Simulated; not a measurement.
## Ga32As15P16N: single-point calculation (part 1 of 2)

- system: Ga32As15P16N (defect cell, 64 atoms in the cell)
- method: DFT PBE, scalar-relativistic, plane waves, PAW, spin-polarised

The structure derives from a Materials Project entry.

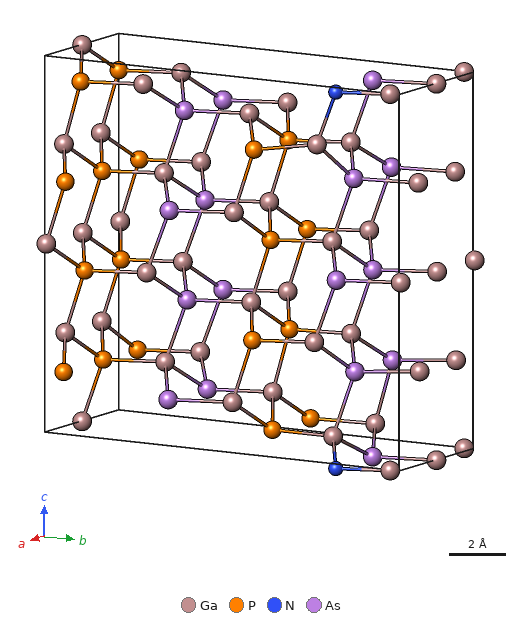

The structure (ball-and-stick view of the cell of the calculation, seen slightly off an axis). An atom can appear more than once, as a periodic image.

### The input
```yaml
crystal:
  lattice:
    - [-7.860437, 1.0e-06, 1.0e-06]
    - [1.965109, 1.134556, -12.83453]
    - [1.0e-06, -13.614677, 0.0]
  atoms:
    - { symbol: Ga, position: [0.6260629982, 0.4997913593, 0.8761347384] }
    - { symbol: Ga, position: [0.1248037692, 0.5027754215, 0.8757452967] }
    - { symbol: Ga, position: [0.3758959478, 0.5036225152, 0.6264394431] }
    - { symbol: Ga, position: [0.2512235941, 0.0022047179, 0.7508653643] }
    - { symbol: Ga, position: [0.8772177621, 0.5086470711, 0.6290287396] }
    - { symbol: Ga, position: [0.7493232043, 0.0022283316, 0.7508278911] }
    - { symbol: Ga, position: [0.1254859827, 0.5032821303, 0.3739100466] }
    - { symbol: Ga, position: [0.0009282537, 0.0049056519, 0.5007942806] }
    - { symbol: Ga, position: [0.6269728555, 0.505235803, 0.37516506] }
    - { symbol: Ga, position: [0.5007965484, 0.0033737771, 0.5001229197] }
    - { symbol: Ga, position: [0.8765629172, 0.504289474, 0.1239147689] }
    - { symbol: Ga, position: [0.7518325354, 0.0063989409, 0.2502910053] }
    - { symbol: Ga, position: [0.3781939717, 0.513866522, 0.1225594836] }
    - { symbol: Ga, position: [0.2504487804, 0.0046345318, 0.2502180308] }
    - { symbol: Ga, position: [0.5000894891, 0.0013042577, -0.0008598043] }
    - { symbol: Ga, position: [-0.0063978709, -0.0260495591, -0.0021142706] }
    - { symbol: Ga, position: [0.8136236944, 0.2390716287, 0.9382531861] }
    - { symbol: Ga, position: [0.3057777026, 0.2403649932, 0.9387305837] }
    - { symbol: Ga, position: [0.5612814871, 0.2451691521, 0.6877178619] }
    - { symbol: Ga, position: [0.4364390059, 0.7463073438, 0.8136968737] }
    - { symbol: Ga, position: [0.0606686106, 0.2454570955, 0.6874624527] }
    - { symbol: Ga, position: [0.9379310826, 0.7553244885, 0.8384204432] }
    - { symbol: Ga, position: [0.3111629307, 0.246385793, 0.437116966] }
    - { symbol: Ga, position: [0.1839933891, 0.7456671118, 0.5645513001] }
    - { symbol: Ga, position: [0.8118213543, 0.2483636803, 0.4382679599] }
    - { symbol: Ga, position: [0.6881005726, 0.7463645097, 0.5651139636] }
    - { symbol: Ga, position: [0.0623920148, 0.2433687203, 0.1826802561] }
    - { symbol: Ga, position: [0.9363048811, 0.747692573, 0.3122079113] }
    - { symbol: Ga, position: [0.5595675508, 0.2481209317, 0.1864426825] }
    - { symbol: Ga, position: [0.4366651762, 0.7473679373, 0.3053263641] }
    - { symbol: Ga, position: [0.722997933, 0.7561706668, 0.0506928778] }
    - { symbol: Ga, position: [0.1543136295, 0.7563784938, 0.0506724785] }
    - { symbol: P, position: [0.7692080543, 0.0534324593, 0.9232205955] }
    - { symbol: P, position: [0.2576417851, 0.0541519366, 0.9233797578] }
    - { symbol: P, position: [0.5152819421, 0.0612804056, 0.6715493688] }
    - { symbol: P, position: [0.3913279032, 0.5610050059, 0.7977801248] }
    - { symbol: P, position: [0.015114865, 0.0615937146, 0.672374403] }
    - { symbol: P, position: [0.8912667759, 0.5680186574, 0.8026653948] }
    - { symbol: P, position: [0.2658514807, 0.0625605189, 0.4216095687] }
    - { symbol: P, position: [0.1408464858, 0.5618106929, 0.5464907032] }
    - { symbol: P, position: [0.7657969012, 0.0640255253, 0.4221698097] }
    - { symbol: P, position: [0.6406376639, 0.5628683307, 0.5474066418] }
    - { symbol: P, position: [0.0149653969, 0.0566500997, 0.1663607414] }
    - { symbol: P, position: [0.8911103427, 0.5633657948, 0.2957917305] }
    - { symbol: P, position: [0.5148553777, 0.0638777296, 0.1706927991] }
    - { symbol: P, position: [0.3913699781, 0.5639356543, 0.2955031525] }
    - { symbol: P, position: [0.6491854087, 0.5696244586, 0.0443100622] }
    - { symbol: P, position: [0.1362710082, 0.5702959615, 0.0443158503] }
    - { symbol: "N", position: [0.9527683714, 0.8117193605, 0.9841272305] }
    - { symbol: As, position: [0.4526324552, 0.8113740894, 0.9859156123] }
    - { symbol: As, position: [0.7084456808, 0.8117773219, 0.7403236515] }
    - { symbol: As, position: [0.5768969089, 0.3062916653, 0.8612583516] }
    - { symbol: As, position: [0.1963808404, 0.8110978496, 0.7400632415] }
    - { symbol: As, position: [0.0773805796, 0.3110674382, 0.859820661] }
    - { symbol: As, position: [0.4526891801, 0.8121755317, 0.4828132216] }
    - { symbol: As, position: [0.3279711941, 0.3124853051, 0.6094501593] }
    - { symbol: As, position: [0.9530006121, 0.8136093699, 0.4847727064] }
    - { symbol: As, position: [0.8287025566, 0.3160398792, 0.6112776112] }
    - { symbol: As, position: [0.1973525379, 0.8138973484, 0.2277147295] }
    - { symbol: As, position: [0.0778181269, 0.3109600909, 0.356295538] }
    - { symbol: As, position: [0.7092135942, 0.8149881927, 0.2276369649] }
    - { symbol: As, position: [0.5779394174, 0.3141525668, 0.3590119199] }
    - { symbol: As, position: [0.8280387657, 0.3127098238, 0.1084673556] }
    - { symbol: As, position: [0.3291995814, 0.3191086349, 0.1075427319] }
magnetization:
  spin_polarized: true
basis:
  ecutwfc: 420
  fft_grid_basis: typed
kpoints:
  mp_grid: { grid: [2, 1, 1] }
hamiltonian:
  xc: pbe
  pseudopotentials: { kind: paw }
scf:
  occupations: { method: gaussian, width: 0.05 }
  n_extra_bands: 23
output:
  forces: true
  stress: false
  eigenvalues: true
  bader: false
  write_density: false
  volumetric_format: npy
  populations: true
  band_densities: [{ e_range: [-0.81, -0.2] }, { e_range: [0.2, 0.81] }]
  dos:
    e_range: [-30, 8]
    de: 0.02
    method: { smearing: { sigma: 0.03, scheme: gaussian } }
    projected: { site_lists: { As: [As], Ga: [Ga], "N": ["N"], P: [P] } }
checkpoint:
  read: start.run
  write: ck
  compress: false
  write_wavefunctions: false
  write_every: 100000
```

Hardware: 8 threads of Arm Neoverse V2, 24 GiB of memory available, shared host.

Launched with:
```bash
dft run input.yaml --threads 8 --pin off --max-ram 16384MiB --backend cpu --events-out ev --progress --plain --runs-dir out
```

### What the program printed
```
Warning: checkpoint.read: spin seed differs: saved 52ca8cf5e7ed…, current ec00cef56297…; the loaded state replaces the seed-built initial guess (but the starting_ns of a DFT+U solve that opens without the state's occupation matrices), so the run may converge into the producing seed's basin, or, where the symmetry group that follows from this deck's starting moments and starting_ns does not hold the saved magnetisation, lose that magnetisation at its first build. Where atoms have moved since the state was saved, this difference can also decide whether moments are moved with them. A self-consistent run of this deck without the state starts from its starting moments and, under a DFT+U term, its starting_ns
scf.n_extra_bands = 23 over 363 filled bands (N_el = 726.0): the run solves 386 bands
Engine: dft, aarch64-unknown-linux-gnu
Pseudopotentials: kind: paw
Pseudopotential: Ga, paw, valence charge 13, recommended cutoff 420 eV (normal), Ga.paw
Pseudopotential: P, paw, valence charge 5, recommended cutoff 420 eV (normal), P.paw
Pseudopotential: N, paw, valence charge 5, recommended cutoff 420 eV (normal), N.paw
Pseudopotential: As, paw, valence charge 15, recommended cutoff 420 eV (normal), As.paw
Functional definition: PBE
  parameter kappa = 0.804
  parameter beta = 0.06672455060314922
  exchange = pbe_x(kappa = kappa, mu = beta*pi^2/3)
  correlation = pbe_c(beta = beta)
Crystal: 64 atoms, lattice volume = 1373.517 Å³
Basis set: ecut = 420 eV, 26857 PW (Γ), exchange–correlation on 108×180×192 points (8 copies of the dense FFT grid, shifted against one another)
Bands: 386, of which v1, the nominal top of the filled ones, is band 363 counted from 1 (362 counted from 0)
Symmetry: 1 space group operations
Space group: P1 (ITA 1), of the structure as read, at distance tolerance 1.1e-4 Å
k-points: 2
Non-local potential: Ga, projectors of the file, l = 0: 2, l = 1: 2, l = 2: 3, l = 3: 1
Non-local potential: P, projectors of the file, l = 0: 2, l = 1: 2, l = 2: 2
Non-local potential: N, projectors of the file, l = 0: 2, l = 1: 2, l = 2: 1
Non-local potential: As, projectors of the file, l = 0: 2, l = 1: 2, l = 2: 3, l = 3: 1
PAW form: soft (Blöchl's): semilocal exchange-correlation on the pseudo side does not see the compensation charge
PAW one-centre angular grid: Ga, 590 points (default); XC on 64 Gauss nodes
PAW one-centre angular grid: P, 110 points (default); XC on 64 Gauss nodes
PAW one-centre angular grid: N, 110 points (default); XC on 64 Gauss nodes
PAW one-centre angular grid: As, 590 points (default); XC on 64 Gauss nodes
Initial density: read from a saved state, or passed on in memory by an earlier SCF of this step, an earlier step, the calling program or the single point that the run made first
Stability of the state it starts from, as read at its close in the collinear treatment: not read negative (Ritz values of 1 − χ₀K, real part plus size of imaginary part, from 0.82 to 0.84, by its mixing steps under no symmetry); its run was given moments
Initial wavefunctions: pseudopotential atomic-orbital guess
Functional: x = pbe(κ = 0.804, μ = 0.2195149727645171), c = pbe(β = 0.06672455060314922)
iter 1 solved again at ethr=1.75e-8 eV; its pass at ethr=3.10e-3 eV (dr2=1.27e-4 eV) is discarded
SCF iter   1: F=—  HF=-206395.300341 eV  |F-HF|=—  |Δ(HF+E_count)|=         —  Δρ=2.17e-7 (↑1.96e-7 ↓2.17e-7)  dr2=1.80e-9  dr2_m=1.66e-10  M=-0.000 μB ∫|m|=0.000 μB  β_m=0.30  ethr=1.75e-8  ⟨swp⟩=5.0  Hψ=11226  notcnv=0
eigensolver tolerance schedule: the retry pair's looser diagonalisation over-reported the residual by 70814.33 of it (diagonalisation noise at 0.67 of the residual, at the tolerance the schedule requests for it); recorded, not acted on — ethr = c·dr2/N_el stays at c = 1.0e-1
preconditioner: auto → Resta (q_TF=auto, 2.453 Å⁻¹)  ε∞=4.6  [insulator: Δε(μ)=0.418 eV  Ē_g=12.697 eV  σ=0.050 eV  W_gap=1.00  n_scr=332 (ndim 8)  ℏωp=24.0 eV  f_vac=0.036  D(μ)=0.00/eV (n_scr^D=0)  ε∞_Penn≈4.6]
spin=Collinear: Resta preconditioning applied to the charge; magnetization (m = ρ↑ − ρ↓) channel mixes plain (no charge-response kernel on spin).
SCF iter   2: F=—  HF=-206395.300457 eV  |F-HF|=—  |Δ(HF+E_count)|=   1.16e-4  Δρ=1.36e-7 (↑1.14e-7 ↓1.36e-7)  dr2=5.15e-10  dr2_m=1.12e-10  M=0.000 μB ∫|m|=0.000 μB  β_m=0.27  ethr=1.00e-12  ⟨swp⟩=9.0  Hψ=6794  notcnv=0
SCF iter   3: F=-206395.300457 eV  HF=-206395.300457 eV  |F-HF|=3.49e-10  |Δ(HF+E_count)|=  5.82e-11  Δρ=1.14e-7 (↑1.03e-7 ↓1.14e-7)  dr2=3.76e-10  dr2_m=8.59e-11  M=0.000 μB ∫|m|=0.000 μB  ethr=1.00e-12  ⟨swp⟩=1.5  Hψ=3364  notcnv=0
SCF 1 converged in 3 iterations: F = -206395.300457 eV  dr2 = 3.76e-10
  greatest PAW one-centre occupation: 0.999 electrons in one spin orbital (limit 2), on the As atom at site 63 (counted from 0), in its partial waves of l = 2
NSCF: frozen V_eff on 2 k-points
SCF converged after 3 iterations
Magnetization: 0.0000 μB (363.0000 up, 363.0000 down)
Absolute magnetization: 0.0000 μB (∫|ρ↑−ρ↓|, with the PAW one-centre terms)
Spin contamination: 0.0000 ħ² per cell (⟨S²⟩ above its minimum at these occupations)
Per-site moments (μB) at R_I (Å): [(-1.840335565116377e-8, 0.9840750553729422), (-2.3044366107728438e-8, 0.9826004584514966), (-3.809684792711247e-9, 0.9835061219062534), (-1.973540950361964e-8, 0.9839936944895067), (-9.32383049981087e-10, 0.9870327422551525), (-2.050948712248007e-8, 0.982616471592057), (-1.1162087837402414e-9, 0.9864270227119654), (-4.315759297641242e-9, 0.9839604116693406), (-3.99815126925649e-9, 0.9866221607807182), (-1.0543561256742031e-8, 0.9845851288968082), (-2.402183588208738e-8, 0.9860172818330678), (-2.1945307950383915e-8, 0.9866657773790274), (-1.531617011769032e-9, 0.984200069388214), (-2.172812103558559e-8, 0.9844266586353623), (-3.781953054354657e-8, 0.9839413845855814), (1.081089503276782e-7, 0.8588923634681221), (-1.7261472965997896e-9, 0.9828433087693028), (-9.343370335744889e-10, 0.9858710694062305), (-6.248466519760374e-9, 0.97356335945333), (-3.37491843687108e-8, 0.9810472309105016), (-2.8240951462939057e-9, 0.9734193167901755), (1.0252728628227834e-7, 0.8463219920307241), (-3.121980438869958e-9, 0.9732185895163542), (9.504661503815729e-9, 0.9735450677217299), (-1.3592751713775255e-9, 0.9759398708356253), (1.0260367343821013e-8, 0.9715818620621447), (1.4245826300469927e-9, 0.9885460196739745), (-1.7653728815595577e-8, 0.9758930985389277), (-5.855901077482898e-10, 0.9754407202028252), (2.0129508648526625e-8, 0.9716213712590259), (1.165786512766527e-7, 0.8581000472718231), (1.1617191662430402e-7, 0.8562946903298915), (1.4263766349009472e-7, 0.982616471592057), (1.4244433925610408e-7, 0.9839413845855814), (1.9053979679902977e-8, 0.97356335945333), (9.926190255157153e-9, 0.9810472309105016), (7.12787483108756e-9, 0.9734193167901755), (1.5243047619360434e-7, 0.9849042738627889), (1.1244679365397445e-8, 0.9732185895163542), (1.1423541148538508e-8, 0.9735450677217299), (2.1216623638941215e-8, 0.9759398708356253), (4.953392547779658e-9, 0.9715818620621447), (1.5959871993296564e-7, 0.985040758469286), (1.2377769964872888e-8, 0.9758930985389277), (1.49061420266307e-8, 0.9754407202028252), (4.863874976613522e-9, 0.9716213712590259), (1.566612521776056e-7, 0.9840750553729422), (1.5589172502560794e-7, 0.9826004584514966), (-4.474349003783886e-6, 0.8463219920307241), (1.5103821084705423e-7, 0.9980704034877169), (9.360300351759979e-8, 1.0015958466035024), (3.416047853451929e-8, 0.9998230442875741), (1.0027323839443434e-7, 1.0025200063749218), (1.5958545608298322e-9, 0.9995637213667173), (7.375171260374736e-8, 1.0122800828299303), (6.0207172400695146e-9, 1.0001204848972338), (5.326429508579427e-9, 1.0010813706767243), (2.510906747986535e-8, 1.003545987352486), (1.0198974108110382e-7, 1.0034235102761566), (2.42472168095087e-8, 1.002818608262523), (1.1196283765965097e-7, 1.0044472089407321), (4.853223335130822e-9, 1.0012844851468081), (4.806862489274773e-9, 1.0006310853797116), (4.517248944192559e-8, 1.0021169484621382)]
Free energy (F): -206395.300457 eV
Harris-Foulkes:  -206395.300457 eV  (|F-HF|=3.49e-10)
Internal energy: -206395.300457 eV  (E = F + TS)
E sigma→0 (E₀):  -206395.300457 eV
Fermi energy:    7.790352 eV
--- Per-component energies (eV) ---
  E_band       = -5809.513484
  E_kinetic    = 6497.908749
  E_local      = -100466.806342  (includes V_loc(G=0)·N_el)
  E_nonlocal   = 4132.045719
  E_hartree    = 48982.337438
  E_xc         = -4435.350643
  E_vxc        = -4084.223734  (∫ρ·V_xc dr)
  E_paw        = -100428.266262  (= ΣΔE_a)
  E_vpaw       = -9853.109757  (= ΣTr[D̂ρ^β])
  E_aug_tail   = -0.003500  (compensation charges beyond the density's cutoff)
  E_ewald      = -60677.165617
  E_smearing   = -0.000000  (= −TS)
  E_closure    = 0.000000  (closes the sum)
  Σ components = -206395.300457   (vs F -206395.300457, Δ=0.00e0)
--- Forces (eV/Å), atoms counted from 1 ---
  atom   1  Ga    -0.00372141    -0.00298866     0.00473307
  atom   2  Ga     0.00134317     0.00051594    -0.00032114
  atom   3  Ga     0.00066128     0.00861559    -0.00049896
  atom   4  Ga    -0.00400411    -0.00251391    -0.00341412
  atom   5  Ga     0.00018749    -0.00421653    -0.00230732
  atom   6  Ga     0.00256939     0.00292483     0.00173845
  atom   7  Ga    -0.00286920     0.00389926     0.00147917
  atom   8  Ga    -0.00152232     0.00612513     0.00827170
  atom   9  Ga     0.00317792     0.00219444    -0.00158789
  atom  10  Ga     0.00051259    -0.00034117     0.00684477
  atom  11  Ga    -0.00140324    -0.00482198    -0.00078165
  atom  12  Ga    -0.00487707     0.00078846    -0.00163954
  atom  13  Ga     0.00018046     0.00139802    -0.00690815
  atom  14  Ga     0.00494829     0.00173578     0.00452389
  atom  15  Ga     0.00240513    -0.00148401     0.00521418
  atom  16  Ga     0.00439986    -0.00071664     0.01752965
  atom  17  Ga    -0.00671445    -0.00889101    -0.00521393
  atom  18  Ga     0.00201229    -0.00669657     0.00357196
  atom  19  Ga    -0.00306080     0.00577213    -0.00803764
  atom  20  Ga    -0.00031556    -0.00430559    -0.00145803
  atom  21  Ga     0.00264293     0.00135419    -0.00496372
  atom  22  Ga    -0.00020137     0.00015122     0.00695846
  atom  23  Ga    -0.00040067     0.00469357    -0.00326157
  atom  24  Ga     0.00038370    -0.00258276    -0.00367978
  atom  25  Ga     0.00043115     0.00093498    -0.00997516
  atom  26  Ga     0.00025128     0.00298561    -0.00293420
  atom  27  Ga     0.00089828     0.00000438     0.00496245
  atom  28  Ga    -0.00151203    -0.00607142     0.00392791
  atom  29  Ga     0.00012911    -0.00060025    -0.00781150
  atom  30  Ga     0.00197195     0.00729880    -0.00282413
  atom  31  Ga     0.02281248     0.00261598    -0.00204866
  atom  32  Ga    -0.02526202    -0.00660622    -0.00187542
  atom  33  P     -0.00387471    -0.00810719    -0.01190519
  atom  34  P     -0.00014664    -0.00446166    -0.01461106
  atom  35  P      0.00076270     0.00143028     0.00249291
  atom  36  P      0.00495108    -0.00551226    -0.00390846
  atom  37  P      0.00070012    -0.00319068     0.00011239
  atom  38  P     -0.00400929     0.02042041    -0.00388027
  atom  39  P     -0.00207658     0.00157696    -0.00467831
  atom  40  P     -0.00895622    -0.00653955     0.00025484
  atom  41  P      0.00184147    -0.00127846    -0.00190371
  atom  42  P      0.00760955     0.00004719     0.00053234
  atom  43  P     -0.00211328     0.00511084    -0.02123007
  atom  44  P     -0.00080912     0.00617828    -0.00237638
  atom  45  P      0.00075619     0.00486692     0.00317324
  atom  46  P      0.00019175    -0.01578573     0.00139248
  atom  47  P      0.01214498    -0.00260981    -0.00163898
  atom  48  P     -0.01156615    -0.00412989    -0.00529670
  atom  49  N      0.00430907     0.00798446    -0.01975285
  atom  50  As     0.00085058    -0.02005447     0.01850559
  atom  51  As     0.00216859     0.01234603     0.01238044
```

Cost: the run behind this (64 atoms in its input, 3 SCF iterations) needed 3.4 min on 8 threads of Arm Neoverse V2. The machine was shared, so the time is rough. The program was a development build.
